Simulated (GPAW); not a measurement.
# KF (Carobbiite): changed settings of a GW run in GPAW

A base run on KF (Carobbiite), then changed inputs.

Calculated with GPAW 26.7.0; PBE and many-body steps on it, plane waves.

## Step 1: Starting point

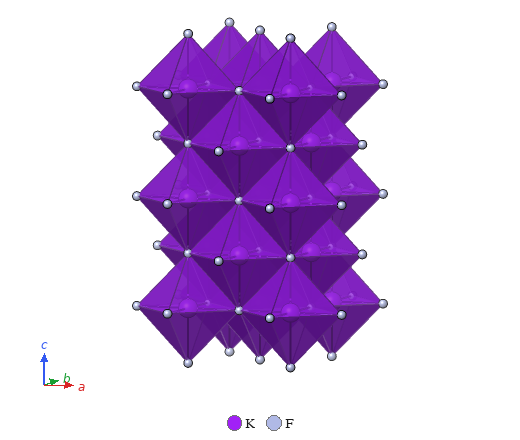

The cell as given, slightly off an axis (potassium purple, fluorine light blue). 1×1×2 cells are drawn. This picture shows the conventional cell, with its axes. Some periodic images of atoms are drawn too.

Coordinates:

```xyz
2
Lattice="0.0000 2.6719 2.6719 2.6719 0.0000 2.6719 2.6719 2.6719 0.0000" Properties=species:S:1:pos:R:3 pbc="T T T"
K     0.0000    0.0000    0.0000
F     2.6719    2.6719    2.6719
```

The cell and positions come from the Crystallography Open Database and are kept as given unless a step says otherwise.

## Step 2: Base

This step: GPAW 26.7.0; G0W0 on PBE, plane waves, PAW.

Now the one-shot GW correction: screening in the RPA, then the self-energy of the levels asked for.

Input file run.py:

```python
import json
import numpy as np
from gpaw.mpi import world
from gpaw.response.g0w0 import G0W0

gw = G0W0('full.gpw',
    filename='gw',
    kpts=[0],
    bands=(6, 10),
    ecut=175,
    nbands=200,
    integrate_gamma='WS',
    mpa={'npoles': 4, 'wrange': [0, 40], 'varpi': 20.0, 'eta0': 0.01, 'eta_rest': 1.0, 'alpha': 1})
gw.calculate()
res = {mode: {k: v for k, v in r.items() if k != 'sigma_eskwn'}
       for mode, r in gw.all_results.items()}

if world.rank == 0:
    with open('result.json', 'w') as f:
        json.dump(res, f, default=lambda x: x.tolist())
```

On the command line:

```
> mpirun -n 4 gpaw python run.py
```

Numbers of over 12 decimals in the logs are rounded to 6 here.

Output:

```text
Using integrator: PointIntegrator
FrequencyGridDescriptor(from 0.000+0.010j to 40.000+20.000j eV, 8 points)
Nonperiodic BCs:  [False False False]
Using integrator: PointIntegrator
FrequencyGridDescriptor(from 0.000+0.010j to 40.000+20.000j eV, 8 points)
Nonperiodic BCs:  [False False False]
  ___  _ _ _
 |   || | | |
 | | || | | |
 |__ ||_____|
 |___|

BZ k-points: Symmetries present (total): 48

  [... matrices ...]
216 k-points: 6 x 6 x 6 Monkhorst-Pack grid + [1/12,1/12,1/12]
16 k-points in the irreducible part of the Brillouin zone
       k-points in crystal coordinates                weights
   0:     0.00000000    0.00000000    0.00000000          1/216
   1:     0.16666667    0.16666667    0.00000000          6/216
   2:     0.16666667    0.16666667    0.16666667          8/216
   3:     0.33333333    0.16666667    0.16666667         12/216
   4:     0.33333333    0.33333333   -0.33333333         12/216
   5:     0.33333333    0.33333333    0.00000000          6/216
   6:     0.33333333    0.33333333    0.16666667         24/216
   7:     0.33333333    0.33333333    0.33333333          8/216
   8:     0.50000000    0.33333333   -0.33333333         24/216
   9:     0.50000000    0.33333333   -0.16666667         12/216
          ...
  15:     0.50000000    0.50000000    0.50000000          4/216

Distributing spins, k-points and bands (1 x 1 x 4) over 4 processes
Number of blocks: 1

Quasi particle states:
k-points (IBZ indices): [0]
Band range: (6, 10)
  [... matrices ...]
Computational parameters:
Plane wave cut-off: 175 eV
Number of bands: 200
Coulomb cutoff: None
Broadening: 0.1 eV

fxc modes: GW
Kernel: RPA
Using multipole approximation:
  Number of poles: 4
  Energy range: Re(E[-1]) = 1.470 Hartree
  Imaginary range: Im(E[-1]) = 0.735 Hartree
  Imaginary shift: Im(E[1]) = 0.037 Hartree
  Imaginary Origin shift: Im(E[0])= 0.000 Hartree
Summing all q:

Calculating screened Coulomb potential
No Coulomb truncation
FrequencyGridDescriptor(from 0.000+0.010j to 40.000+20.000j eV, 8 points)
Removing empty qpoint cache files...

Calculating chi0 body with:
    Ground state adapter containing:
    Number of spins: 1
    Number of kpoints: 216
    Number of irreducible kpoints: 16
    Number of completely occupied states: 8
    Number of partially occupied states: 8
    Occupied states memory: 1.6875 M / cpu

    Linear response parametrization:
    q_c: [1.3877787807814457e-17, 1.3877787807814457e-17, 1.3877787807814457e-17]
    Number of frequency points: 8
    Planewave cutoff: 175.0
    Number of bands: 200
    Number of planewaves: 181
    Broadening (eta): 1e-06
    comm.size: 4
    kncomm.size: 4
    blockcomm.size: 1

    Memory estimate of potentially large arrays:
        chi0_wGG: 3.999146 M / cpu
Integrating chi0 body.

Symmetries of q_c:
    Direct symmetries (Uq -> q): 48
    Indirect symmetries (TUq -> q): 0
In total 48 allowed symmetries.

  [... matrices ...]
16 groups of equivalent kpoints. 92.592593% reduction.

Integral kind: response function
Integrating chi0 head and wings.

Symmetries of q_c:
    Direct symmetries (Uq -> q): 48
    Indirect symmetries (TUq -> q): 0
In total 48 allowed symmetries.

  [... matrices ...]
16 groups of equivalent kpoints. 92.592593% reduction.

Integral kind: response function wings

Calculating chi0 body with:
    Ground state adapter containing:
    Number of spins: 1
    Number of kpoints: 216
    Number of irreducible kpoints: 16
    Number of completely occupied states: 8
    Number of partially occupied states: 8
[... the further q-points ...]

Results:
f:      Occupation numbers
eps:     KS-eigenvalues [eV]
vxc:     KS vxc [eV]
exx:     Exact exchange [eV]
sigma:   Self-energies [eV]
dsigma:  Self-energy derivatives
Z:       Renormalization factors
qp:      QP-energies [eV]

k-point 0 (0): (0.000, 0.000, 0.000)                GW
band       f     eps     vxc     exx   sigma  dsigma       Z      qp
                                                                   GW
   6   1.000  -0.351 -23.011 -30.632   4.850  -0.289   0.776  -2.502
   7   1.000  -0.351 -23.011 -30.632   4.850  -0.289   0.776  -2.502
   8   0.000   5.830  -8.812  -4.829  -2.806  -0.121   0.892   6.880
   9   0.000  10.304 -11.318  -5.387  -3.098  -0.138   0.879  12.794
```

Wall time 5.8 min (4 MPI ranks of Arm Neoverse V1, shared host); peak memory 1.4 GiB.

This step gave:

| Item | Value |
| --- | --- |
| G0W0 gap on the points computed | 9.382 eV |
| least direct G0W0 gap on the computed points | 9.382 eV |
| Z at the valence top | 0.7760 |
| Z at the conduction bottom | 0.8920 |
| starting gap on the mesh | 6.182 eV |
| k of the valence top | 0, 0, 0 |
| k of the conduction bottom | 0, 0, 0 |

The gap on the mesh goes from 6.18 eV to 9.38 eV, a correction of +3.20 eV.

## Step 3: Number of poles

run.py, as its differences from that of step 2:

```diff
@@ -12,3 +12,3 @@
     integrate_gamma='WS',
-    mpa={'npoles': 4, 'wrange': [0, 40], 'varpi': 20.0, 'eta0': 0.01, 'eta_rest': 1.0, 'alpha': 1})
+    mpa={'npoles': 3, 'wrange': [0, 30], 'varpi': 20.0, 'eta0': 0.01, 'eta_rest': 1.0, 'alpha': 1})
 gw.calculate()
```

On the command line:

```
> mpirun -n 4 gpaw python run.py
```

Output:

```text
Using integrator: PointIntegrator
FrequencyGridDescriptor(from 0.000+0.010j to 30.000+20.000j eV, 6 points)
Nonperiodic BCs:  [False False False]
Using integrator: PointIntegrator
FrequencyGridDescriptor(from 0.000+0.010j to 30.000+20.000j eV, 6 points)
Nonperiodic BCs:  [False False False]
  ___  _ _ _
 |   || | | |
 | | || | | |
 |__ ||_____|
 |___|

BZ k-points: Symmetries present (total): 48

  [... matrices ...]
216 k-points: 6 x 6 x 6 Monkhorst-Pack grid + [1/12,1/12,1/12]
16 k-points in the irreducible part of the Brillouin zone
       k-points in crystal coordinates                weights
   0:     0.00000000    0.00000000    0.00000000          1/216
   1:     0.16666667    0.16666667    0.00000000          6/216
   2:     0.16666667    0.16666667    0.16666667          8/216
[...]
9:     0.50000000    0.33333333   -0.16666667         12/216
          ...
  15:     0.50000000    0.50000000    0.50000000          4/216

Distributing spins, k-points and bands (1 x 1 x 4) over 4 processes
Number of blocks: 1

Quasi particle states:
k-points (IBZ indices): [0]
Band range: (6, 10)
  [... matrices ...]
Computational parameters:
Plane wave cut-off: 175 eV
Number of bands: 200
Coulomb cutoff: None
Broadening: 0.1 eV

fxc modes: GW
Kernel: RPA
Using multipole approximation:
  Number of poles: 3
  Energy range: Re(E[-1]) = 1.102 Hartree
  Imaginary range: Im(E[-1]) = 0.735 Hartree
  Imaginary shift: Im(E[1]) = 0.037 Hartree
  Imaginary Origin shift: Im(E[0])= 0.000 Hartree
Summing all q:

Calculating screened Coulomb potential
No Coulomb truncation
FrequencyGridDescriptor(from 0.000+0.010j to 30.000+20.000j eV, 6 points)
Removing empty qpoint cache files...

Calculating chi0 body with:
    Ground state adapter containing:
    Number of spins: 1
    Number of kpoints: 216
    Number of irreducible kpoints: 16
    Number of completely occupied states: 8
    Number of partially occupied states: 8
    Occupied states memory: 1.6875 M / cpu

    Linear response parametrization:
    q_c: [1.3877787807814457e-17, 1.3877787807814457e-17, 1.3877787807814457e-17]
    Number of frequency points: 6
    Planewave cutoff: 175.0
    Number of bands: 200
    Number of planewaves: 181
    Broadening (eta): 1e-06
    comm.size: 4
    kncomm.size: 4
    blockcomm.size: 1

    Memory estimate of potentially large arrays:
        chi0_wGG: 2.999359 M / cpu
Integrating chi0 body.

Symmetries of q_c:
    Direct symmetries (Uq -> q): 48
    Indirect symmetries (TUq -> q): 0
In total 48 allowed symmetries.

  [... matrices ...]
16 groups of equivalent kpoints. 92.592593% reduction.

Integral kind: response function
Integrating chi0 head and wings.

Symmetries of q_c:
    Direct symmetries (Uq -> q): 48
    Indirect symmetries (TUq -> q): 0
In total 48 allowed symmetries.

  [... matrices ...]
16 groups of equivalent kpoints. 92.592593% reduction.

Integral kind: response function wings

Calculating chi0 body with:
    Ground state adapter containing:
    Number of spins: 1
    Number of kpoints: 216
    Number of irreducible kpoints: 16
    Number of completely occupied states: 8
    Number of partially occupied states: 8
[... the further q-points ...]

Results:
f:      Occupation numbers
eps:     KS-eigenvalues [eV]
vxc:     KS vxc [eV]
exx:     Exact exchange [eV]
sigma:   Self-energies [eV]
dsigma:  Self-energy derivatives
Z:       Renormalization factors
qp:      QP-energies [eV]

k-point 0 (0): (0.000, 0.000, 0.000)                GW
band       f     eps     vxc     exx   sigma  dsigma       Z      qp
                                                                   GW
   6   1.000  -0.351 -23.011 -30.632   5.088  -0.344   0.744  -2.237
   7   1.000  -0.351 -23.011 -30.632   5.088  -0.344   0.744  -2.237
   8   0.000   5.830  -8.812  -4.829  -2.772  -0.135   0.881   6.898
   9   0.000  10.304 -11.318  -5.387  -3.021  -0.154   0.867  12.827
```

The job ended after 5.1 min (4 MPI ranks; peak memory 1.4 GiB).

Numbers from this step:

| Item | Value |
| --- | --- |
| G0W0 gap on the points computed | 9.134 eV |
| least direct G0W0 gap on the computed points | 9.134 eV |
| Z at the valence top | 0.7442 |
| Z at the conduction bottom | 0.8813 |
| starting gap on the mesh | 6.182 eV |
| k of the valence top | 0, 0, 0 |
| k of the conduction bottom | 0, 0, 0 |

Against G0W0 in GPAW (6×6×6 mesh, 200 bands, screening to 175 eV, multipole), the gap moves by −0.248 eV.

## Step 4: The runs together

Times are wall times on 4 MPI ranks of Arm Neoverse V1, shared host, good to a factor of about two.

```
            run   mesh  bands  screening cutoff (eV)  DFT gap (eV)  gap on the mesh (eV)  direct (eV)     time
           base  6×6×6    200                    175         6.182                 9.382        9.382  5.8 min
number of poles  6×6×6    200                    175         6.182                 9.134        9.134  5.1 min
```

## Step 5: Results

| Item | Value |
| --- | --- |
| base | 9.382 eV |
| number of poles | 9.134 eV |
| known limits | not at the basis limit |

In words: Number of poles: −0.248 eV against base. Bands and cutoff are finite, so the gap is not at the basis limit. The miss can reach some tenths of an eV and take either sign; the mesh is an error of its own. These stock PAW sets were not made for GW. In the G0W0 runs levels were corrected at 1 k point alone, so a gap called «on the mesh» is the least over those, and an edge elsewhere would be missed.

[Paths, hosts, dates, memory and timing lines, banners, echoed tables and standing remarks are left out of the program output.]

[Logs are printed without paths, hosts, clocks, repeated set-up lines and the standing remarks that a program may print on its own settings, such as how far it seeks lower states.]

[Runs of the session that timed out or met a known fault of the program may be left out.]

[Hosts, paths, dates, database ids (printed as entryN), source tags and the programs' standing remarks are cut or masked in the printed files.]
